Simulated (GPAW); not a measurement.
# The P K absorption edge of SnP with and without a core hole

SnP in the tetragonal space group I4mm, with a = 3.831 Å and c = 5.963 Å. The nearest neighbours of the P atom in question are five Sn at 2.55 to 2.74 Å. GPAW gave the spectrum, with LDA and dipole transitions into the empty bands. Each line is drawn as a Gaussian of 0.9 eV full width that widens to 3.5 eV at 25 eV.

Both curves are for the same site and scaled to the same mean over the first 20 eV, so a change of the whole doesn't show. Each counts energy from its own Fermi level.

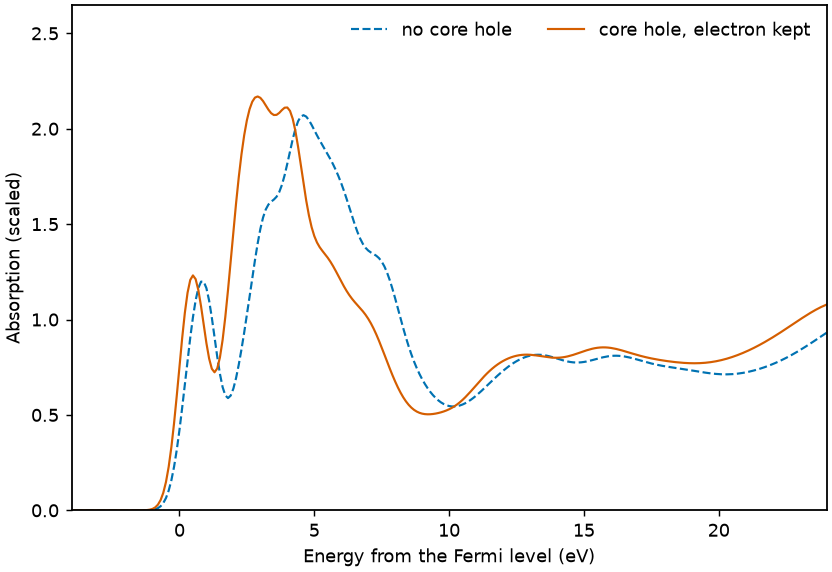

With the hole, the first 6 eV of the scaled curve hold 11 % more weight than without it. Point by point the curves differ by up to 48 % of the greatest height. The cell is small for a core hole: its images are 6.8 Å away.

Values given without a source come from calculations.

Wall times of the underlying runs (GPAW, LDA, SnP, cutoff 430 eV), all on 4 MPI ranks of Arm Neoverse V2, shared host:

| run | atoms | k-mesh | spectrum's k-mesh | empty bands | core hole | wall time |
| --- | --- | --- | --- | --- | --- | --- |
| SCF | 2 | 9×9×9 | – | – | – | 5 s |
| core-level spectrum | 2 | 12×12×12 | 11×11×11 | 29 | – | 66 s |
| core-level spectrum | 12 | 5×5×4 | 6×6×5 | 159 | XCH | 10 min |
